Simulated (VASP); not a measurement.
# Si15P: single-point calculation

Si15P (defect cell, 16 atoms in the cell), computed with Kohn-Sham DFT of a periodic cell, PBE, VASP PAW PBE potentials, recommended, no spin polarisation (VASP 6.6.1).

The structure derives from a Materials Project entry. It belongs to a series of runs on one base structure; here: grid = ENCUT=350 dk=0.35 cell=2x2x2 ISMEAR=0 SIGMA=0.05 LREAL=Auto EDIFF=1e-06.

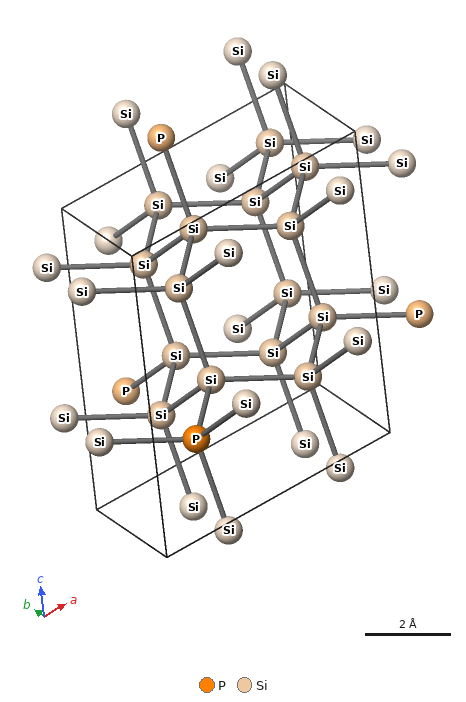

Figure 1. The structure (ball-and-stick view of the cell of the calculation, seen slightly off an axis; neighbours outside the cell are drawn fainter). Near neighbours in the crystal (not all of them lie inside the picture): P has 4 Si at 2.36 Å; Si has 4 Si at 2.36 Å; Si has 1 P at 2.36 Å and 3 Si at 2.36 Å.

INCAR
```
  PREC = Accurate
  ENCUT = 350
  EDIFF = 1E-6
  ISMEAR = 0
  SIGMA = 0.05
  LREAL = Auto
  LASPH = T
  NELM = 120
  ALGO = Fast
  ISIF = 2
  LWAVE = F
  LCHARG = F
  GGA = PE
  NBANDS = 40
```

KPOINTS
```
regular mesh
0
Gamma
  3 3 3
```

POSCAR
```
Si15P
1.0
    0.0000000000      5.4437023730      5.4437023730
    5.4437023730      0.0000000000      5.4437023730
    5.4437023730      5.4437023730      0.0000000000
P Si
1 15
Direct
    0.2500000000      0.2500000000      0.2500000000
    0.2500000000      0.2500000000      0.7500000000
    0.2500000000      0.7500000000      0.2500000000
    0.2500000000      0.7500000000      0.7500000000
    0.7500000000      0.2500000000      0.2500000000
    0.7500000000      0.2500000000      0.7500000000
    0.7500000000      0.7500000000      0.2500000000
    0.7500000000      0.7500000000      0.7500000000
    0.3750000000      0.3750000000      0.3750000000
    0.3750000000      0.3750000000      0.8750000000
    0.3750000000      0.8750000000      0.3750000000
    0.3750000000      0.8750000000      0.8750000000
    0.8750000000      0.3750000000      0.3750000000
    0.8750000000      0.3750000000      0.8750000000
    0.8750000000      0.8750000000      0.3750000000
    0.8750000000      0.8750000000      0.8750000000
```

Launched with:
```bash
cat potpaw_PBE.64/P/POTCAR potpaw_PBE.64/Si/POTCAR > POTCAR
mpirun -np 1 vasp_std > vasp.out
```

OSZICAR
```
N       E                     dE             d eps       ncg     rms          rms(c)
DAV:   1     0.141896011771E+03    0.14190E+03   -0.19862E+04   320   0.974E+02
DAV:   2    -0.751866111093E+02   -0.21708E+03   -0.20761E+03   392   0.167E+02
DAV:   3    -0.875381216560E+02   -0.12352E+02   -0.12117E+02   408   0.389E+01
DAV:   4    -0.878616105531E+02   -0.32349E+00   -0.32201E+00   416   0.730E+00
DAV:   5    -0.878692478505E+02   -0.76373E-02   -0.73686E-02   392   0.105E+00    0.139E+01
RMM:   6    -0.868135574948E+02    0.10557E+01   -0.77502E-01   332   0.255E+00    0.850E+00
RMM:   7    -0.863851819677E+02    0.42838E+00   -0.17390E+00   380   0.396E+00    0.699E-01
RMM:   8    -0.863871463968E+02   -0.19644E-02   -0.16077E-01   356   0.165E+00    0.298E-01
RMM:   9    -0.863927958542E+02   -0.56495E-02   -0.41507E-02   381   0.760E-01    0.266E-01
RMM:  10    -0.863933973435E+02   -0.60149E-03   -0.58163E-03   375   0.318E-01    0.114E-01
RMM:  11    -0.863937042256E+02   -0.30688E-03   -0.19204E-03   379   0.186E-01    0.502E-02
RMM:  12    -0.863937257299E+02   -0.21504E-04   -0.62025E-04   388   0.981E-02    0.450E-02
RMM:  13    -0.863937502089E+02   -0.24479E-04   -0.22750E-04   397   0.608E-02    0.151E-02
RMM:  14    -0.863937514692E+02   -0.12603E-05   -0.73068E-05   402   0.310E-02    0.204E-02
RMM:  15    -0.863937527880E+02   -0.13188E-05   -0.12217E-05   361   0.132E-02    0.713E-03
RMM:  16    -0.863937524693E+02    0.31874E-06   -0.31708E-06   263   0.592E-03
   1 F= -.86393752E+02 E0= -.86389528E+02  d E =-.844853E-02
```

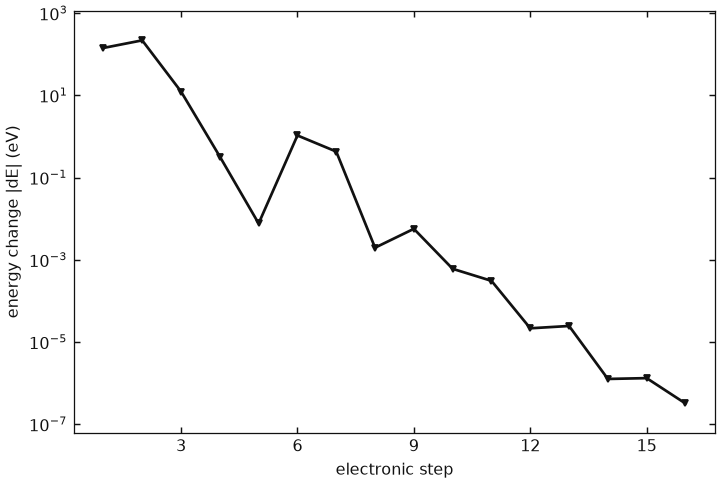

Figure 2. Convergence of the self-consistent field: energy change |dE| against the electronic step. It takes 16 electronic steps. The density is held fixed in the first few steps, and dE rises again when its update begins.

Parts of OUTCAR
```
PREC = Accurate
   ENCUT = 350
   EDIFF = 1E-6
   ISMEAR = 0
   LREAL = Auto
   LASPH = T
   NELM = 120
   ISIF = 2
   GGA = PE

 Found      4 irreducible k-points:

 Following reciprocal coordinates:
            Coordinates               Weight
  0.000000  0.000000  0.000000      1.000000
  0.333333  0.000000  0.000000      8.000000
  0.333333  0.333333  0.000000      6.000000
 -0.333333  0.333333  0.000000     12.000000
   k-points           NKPTS =      4   k-points in BZ     NKDIM =      4   number of bands    NBANDS=     40
   number of dos      NEDOS =    301   number of ions     NIONS =     16
   total plane-waves  NPLWV = 110592
   dimension x,y,z NGX =    48 NGY =   48 NGZ =   48
   dimension x,y,z NGXF=    96 NGYF=   96 NGZF=   96
   ions per type =               1  15
   NGX,Y,Z   is equivalent  to a cutoff of  10.37, 10.37, 10.37 a.u.
   NGXF,Y,Z  is equivalent  to a cutoff of  20.73, 20.73, 20.73 a.u.
 SYSTEM =  unknown system
   PREC   = accura    normal or accurate (medium, high low for compatibility)
   ISTART =      0    job   : 0-new  1-cont  2-samecut
   ICHARG =      2    charge: 1-file 2-atom 10-const
   ISPIN  =      1    spin polarized calculation?
   LNONCOLLINEAR =      F non collinear calculations
   LSORBIT =      F    spin-orbit coupling
   LASPH  =      T    aspherical Exc in radial PAW
   ENCUT  =  350.0 eV  25.72 Ry    5.07 a.u.  11.74 11.74 11.74*2*pi/ulx,y,z
   NELM   =    120;   NELMIN=  2; NELMDL= -5     # of ELM steps
   EDIFF  = 0.1E-05   stopping-criterion for ELM
   LREAL  =      T    real-space projection
   EDIFFG = 0.1E-04   stopping-criterion for IOM
   NSW    =      0    number of steps for IOM
   IBRION =     -1    ionic relax: 0-MD 1-quasi-New 2-CG
   NFREE  =      0    steps in history (QN), initial steepest desc. (CG)
   ISIF   =      2    stress and relaxation
   ISYM   =      2    0-nonsym 1-usesym 2-fastsym
   POTIM  = 0.5000    time-step for ionic-motion
   TEBEG  =    0.0;   TEEND  =   0.0 temperature during run
   PSTRESS=    0.0 pullay stress
   NELECT =      65.0000    total number of electrons
   NUPDOWN=      -1.0000    fix difference up-down
   EMIN   =  10.00;   EMAX   =-10.00  energy-range for DOS
   EFERMI =   0.00;   METHOD = LEGACY
   ISMEAR =     0;   SIGMA  =   0.05  broadening in eV -4-tet -1-fermi 0-gaus
   EFERMI_NEDOS =   21; number of points for ismear=-14 and -15
   IALGO  =     68    algorithm
   IMIX   =      4    mixing-type and parameters
     AMIX     =   0.40;   BMIX     =  1.00
     AMIX_MAG =   1.60;   BMIX_MAG =  1.00
  volume/ion in A,a.u.               =      20.16       136.08
  Fermi-wavevector in a.u.,A,eV,Ry     =   0.959713  1.813595 12.531645  0.921050
  Thomas-Fermi vector in A             =   2.088934
   LORBIT       =      0    0 simple, 1 ext, 2 COOP (PROOUT), +10 PAW based schemes
   GGA     = PE    functional components
   LHFCALC =     F    Hartree Fock is set to
   AEXX    =    0.0000 exact exchange contribution
   IVDW    =     0    specifies the selected vdW correction
   LEPSILON=     F    determine dielectric tensor
   LRPA    =     F    only Hartree local field effects (RPA)
 non-spin polarized calculation
 RMM-DIIS sequential band-by-band and
 Gauss-broadening in eV      SIGMA  =   0.05
  energy-cutoff  :      350.00
  volume of cell :      322.64
 maximum number of plane-waves:      4813
   NGX = 23   NGY = 23   NGZ = 23

 number of electron      64.9999994 magnetization

 Free energy of the ion-electron system (eV)
  ---------------------------------------------------
  ext. energy  EPLUGINS =         0.00000000
  ---------------------------------------------------
  free energy    TOTEN  =       -86.39375247 eV

  energy without entropy =      -86.38530393  energy(sigma->0) =      -86.38952820

 E-fermi :   6.3525     XC(G=0):  -9.4044     alpha+bet :-11.8352

 val. band max:        6.3188923108   @ k =   0.3333   0.0000   0.0000
 cond. band min:       6.4024573100   @ k =   0.0000   0.0000   0.0000
 fundamental gap:      0.0835649993
 Fermi energy:         6.3525112375

 k-point     1 :       0.0000    0.0000    0.0000
  band No.  band energies     occupation
      1      -6.7583      2.00000
      2      -5.1025      2.00000
      3      -3.8690      2.00000
      4      -3.8690      2.00000
      5      -3.8690      2.00000
      6      -2.7521      2.00000
      7      -2.1610      2.00000
      8      -2.1610      2.00000
      9      -2.1610      2.00000
     10      -2.0275      2.00000
     11      -2.0275      2.00000
     12      -1.2796      2.00000
     13      -1.2796      2.00000
     14      -1.2796      2.00000
     15      -1.2626      2.00000
     16       2.4325      2.00000
     17       2.4325      2.00000
     18       2.4325      2.00000
     19       2.9162      2.00000
     20       2.9162      2.00000
     21       2.9162      2.00000
     22       4.1159      2.00000
     23       4.1159      2.00000
     24       4.1159      2.00000
     25       4.5574      2.00000
     26       4.5574      2.00000
     27       4.5574      2.00000
     28       4.5683      2.00000
     29       4.5683      2.00000
     30       5.6448      2.00000
     31       5.6448      2.00000
     32       5.6448      2.00000
     33       5.7434      2.00000
     34       6.4025      0.15775
     35       6.4025      0.15773
     36       6.4025      0.15768
     37       6.4514      0.00516
     38       6.4514      0.00516
     39       6.8871      0.00000
     40       7.2255      0.00000

 k-point     2 :       0.3333    0.0000    0.0000
  band No.  band energies     occupation
      1      -6.5605      2.00000
      2      -5.2461      2.00000
      3      -4.4048      2.00000
      4      -3.7223      2.00000
      5      -3.7223      2.00000
      6      -3.3150      2.00000
      7      -3.1356      2.00000
      8      -3.1356      2.00000
      9      -1.5116      2.00000
     10      -1.0391      2.00000
     11      -1.0391      2.00000
     12      -0.7716      2.00000
     13      -0.7698      2.00000
     14      -0.7698      2.00000
     15       0.2662      2.00000
     16       1.6623      2.00000
     17       2.0175      2.00000
     18       2.0175      2.00000
     19       2.6329      2.00000
     20       2.7651      2.00000
     21       2.7651      2.00000
     22       3.0252      2.00000
     23       3.0252      2.00000
     24       3.2095      2.00000
     25       3.3452      2.00000
     26       3.7863      2.00000
     27       3.7863      2.00000
     28       3.9895      2.00000
     29       4.6147      2.00000
     30       4.6147      2.00000
     31       5.2225      2.00000
     32       5.2225      2.00000
     33       6.3189      1.65834
     34       6.7785      0.00000
     35       6.7785      0.00000
     36       7.2449      0.00000
     37       7.6530      0.00000
     38       7.7338      0.00000
     39       7.7338      0.00000
     40       8.0190      0.00000

 k-point     3 :       0.3333    0.3333    0.0000
  band No.  band energies     occupation
      1      -6.4988      2.00000
      2      -5.1517      2.00000
      3      -4.2047      2.00000
      4      -4.1004      2.00000
      5      -4.1004      2.00000
      6      -4.0534      2.00000
      7      -2.5116      2.00000
      8      -2.0288      2.00000
      9      -2.0288      2.00000
     10      -1.9087      2.00000
     11      -0.6195      2.00000
     12      -0.3398      2.00000
     13      -0.3398      2.00000
     14      -0.3321      2.00000
     15       0.6256      2.00000
     16       1.6503      2.00000
     17       1.8543      2.00000
     18       1.8543      2.00000
     19       2.1280      2.00000
     20       2.4832      2.00000
     21       2.6158      2.00000
     22       2.6158      2.00000
     23       2.7346      2.00000
     24       3.1528      2.00000
     25       3.1528      2.00000
     26       3.5887      2.00000
     27       4.0774      2.00000
     28       4.0774      2.00000
     29       4.4559      2.00000
     30       4.4739      2.00000
     31       4.5894      2.00000
     32       4.5894      2.00000
     33       6.2983      1.87497
     34       7.2189      0.00000
     35       7.5109      0.00000
     36       7.7297      0.00000
     37       8.0937      0.00000
     38       8.2056      0.00000
     39       8.2113      0.00000
     40       8.3783      0.00000

 k-point     4 :      -0.3333    0.3333    0.0000
  band No.  band energies     occupation
      1      -6.4030      2.00000
      2      -5.0766      2.00000
      3      -4.8820      2.00000
      4      -4.2241      2.00000
      5      -3.9240      2.00000
      6      -3.2904      2.00000
      7      -2.9909      2.00000
      8      -2.9279      2.00000
      9      -1.4258      2.00000
     10      -1.1773      2.00000
     11      -1.1317      2.00000
     12      -0.1716      2.00000
     13       0.0316      2.00000
     14       0.8143      2.00000
     15       1.0901      2.00000
     16       1.3736      2.00000
     17       1.5630      2.00000
     18       1.6896      2.00000
     19       1.9882      2.00000
     20       2.0411      2.00000
     21       2.0441      2.00000
     22       2.5566      2.00000
     23       2.8559      2.00000
     24       3.1833      2.00000
     25       3.3504      2.00000
     26       3.3671      2.00000
     27       3.4832      2.00000
     28       3.7098      2.00000
     29       3.7372      2.00000
     30       3.8899      2.00000
     31       4.0231      2.00000
     32       5.0781      2.00000
     33       7.0075      0.00000
     34       7.5557      0.00000
     35       7.6541      0.00000
     36       8.2019      0.00000
     37       8.5686      0.00000
     38       8.5940      0.00000
     39       8.7408      0.00000
     40       9.0237      0.00000

------------------------ aborting loop because EDIFF is reached ----------------------------------------

  FORCE on cell =-STRESS in cart. coord.  units (eV):
  Direction    XX          YY          ZZ          XY          YZ          ZX
  --------------------------------------------------------------------------------------
  -------------------------------------------------------------------------------------
  Total        0.3429112      0.3429112      0.3429112      0.0000000     -0.0000000      0.0000000
  in kB        1.7028606      1.7028606      1.7028606      0.0000000     -0.0000000      0.0000000
  external PRESSURE =       1.7028606 kB  Pullay stress =       0.0000000 kB

 VOLUME and BASIS-vectors are now :
 -----------------------------------------------------------------------------
  energy-cutoff  :      350.00
  volume of cell :      322.64
      direct lattice vectors                 reciprocal lattice vectors
     0.000000000  5.443702373  5.443702373    -0.091849254  0.091849254  0.091849254
     5.443702373  0.000000000  5.443702373     0.091849254 -0.091849254  0.091849254
     5.443702373  5.443702373  0.000000000     0.091849254  0.091849254 -0.091849254

 POSITION                                       TOTAL-FORCE (eV/Angst)
 -----------------------------------------------------------------------------------
      2.72185      2.72185      2.72185         0.000000     -0.000000     -0.000000
      5.44370      5.44370      2.72185         0.000000     -0.000000     -0.170264
      5.44370      2.72185      5.44370         0.000000     -0.170264     -0.000000
      8.16555      5.44370      5.44370         0.170264     -0.000000     -0.000000
      2.72185      5.44370      5.44370        -0.170264     -0.000000     -0.000000
      5.44370      8.16555      5.44370         0.000000      0.170264     -0.000000
      5.44370      5.44370      8.16555         0.000000     -0.000000      0.170264
      8.16555      8.16555      8.16555         0.000000     -0.000000     -0.000000
      4.08278      4.08278      4.08278         0.161635      0.161635      0.161635
      6.80463      6.80463      4.08278        -0.161635     -0.161635      0.161635
      6.80463      4.08278      6.80463        -0.161635      0.161635     -0.161635
      9.52648      6.80463      6.80463         0.003064     -0.003064     -0.003064
      4.08278      6.80463      6.80463         0.161635     -0.161635     -0.161635
      6.80463      9.52648      6.80463        -0.003064      0.003064     -0.003064
      6.80463      6.80463      9.52648        -0.003064     -0.003064      0.003064
      9.52648      9.52648      9.52648         0.003064      0.003064      0.003064
 -----------------------------------------------------------------------------------
    total drift:                               -0.000000     -0.000000     -0.000000

  FREE ENERGIE OF THE ION-ELECTRON SYSTEM (eV)
  ---------------------------------------------------
  free  energy   TOTEN  =       -86.3937524693 eV

  energy  without entropy=      -86.3853039343  energy(sigma->0) =      -86.38952820
```

CONTCAR
```
Si15P
   1.00000000000000
     0.0000000000000000    5.4437023729999998    5.4437023729999998
     5.4437023729999998    0.0000000000000000    5.4437023729999998
     5.4437023729999998    5.4437023729999998    0.0000000000000000
  P               Si
     1    15
Direct
     0.2500000000000000    0.2500000000000000    0.2500000000000000
     0.2500000000000000    0.2500000000000000    0.7500000000000000
     0.2500000000000000    0.7500000000000000    0.2500000000000000
     0.2500000000000000    0.7500000000000000    0.7500000000000000
     0.7500000000000000    0.2500000000000000    0.2500000000000000
     0.7500000000000000    0.2500000000000000    0.7500000000000000
     0.7500000000000000    0.7500000000000000    0.2500000000000000
     0.7500000000000000    0.7500000000000000    0.7500000000000000
     0.3750000000000000    0.3750000000000000    0.3750000000000000
     0.3750000000000000    0.3750000000000000    0.8750000000000000
     0.3750000000000000    0.8750000000000000    0.3750000000000000
     0.3750000000000000    0.8750000000000000    0.8750000000000000
     0.8750000000000000    0.3750000000000000    0.3750000000000000
     0.8750000000000000    0.3750000000000000    0.8750000000000000
     0.8750000000000000    0.8750000000000000    0.3750000000000000
     0.8750000000000000    0.8750000000000000    0.8750000000000000

  0.00000000E+00  0.00000000E+00  0.00000000E+00
  0.00000000E+00  0.00000000E+00  0.00000000E+00
  0.00000000E+00  0.00000000E+00  0.00000000E+00
  0.00000000E+00  0.00000000E+00  0.00000000E+00
  0.00000000E+00  0.00000000E+00  0.00000000E+00
  0.00000000E+00  0.00000000E+00  0.00000000E+00
  0.00000000E+00  0.00000000E+00  0.00000000E+00
  0.00000000E+00  0.00000000E+00  0.00000000E+00
  0.00000000E+00  0.00000000E+00  0.00000000E+00
  0.00000000E+00  0.00000000E+00  0.00000000E+00
  0.00000000E+00  0.00000000E+00  0.00000000E+00
  0.00000000E+00  0.00000000E+00  0.00000000E+00
  0.00000000E+00  0.00000000E+00  0.00000000E+00
  0.00000000E+00  0.00000000E+00  0.00000000E+00
  0.00000000E+00  0.00000000E+00  0.00000000E+00
  0.00000000E+00  0.00000000E+00  0.00000000E+00
```

Results in brief

- outcome: converged
- electrons treated: 65
- free energy: −86.3938 eV
- Fermi energy: 6.353 eV
- gap on the k-point mesh: none (metallic)
- pressure: 0.17 GPa
- largest force (length of the vector): 0.280 eV/Å
- hardware: 1 thread of AMD EPYC (Zen 5), 64 GiB of memory available, shared host
- wall time: 31 s
- peak memory: 0.27 GiB

Notes

Settings chosen away from the usual ones: grid = ENCUT=350 dk=0.35 cell=2x2x2 ISMEAR=0 SIGMA=0.05 LREAL=Auto EDIFF=1e-06. The settings depart from the standard set-up of this series, which can bear on the numbers.
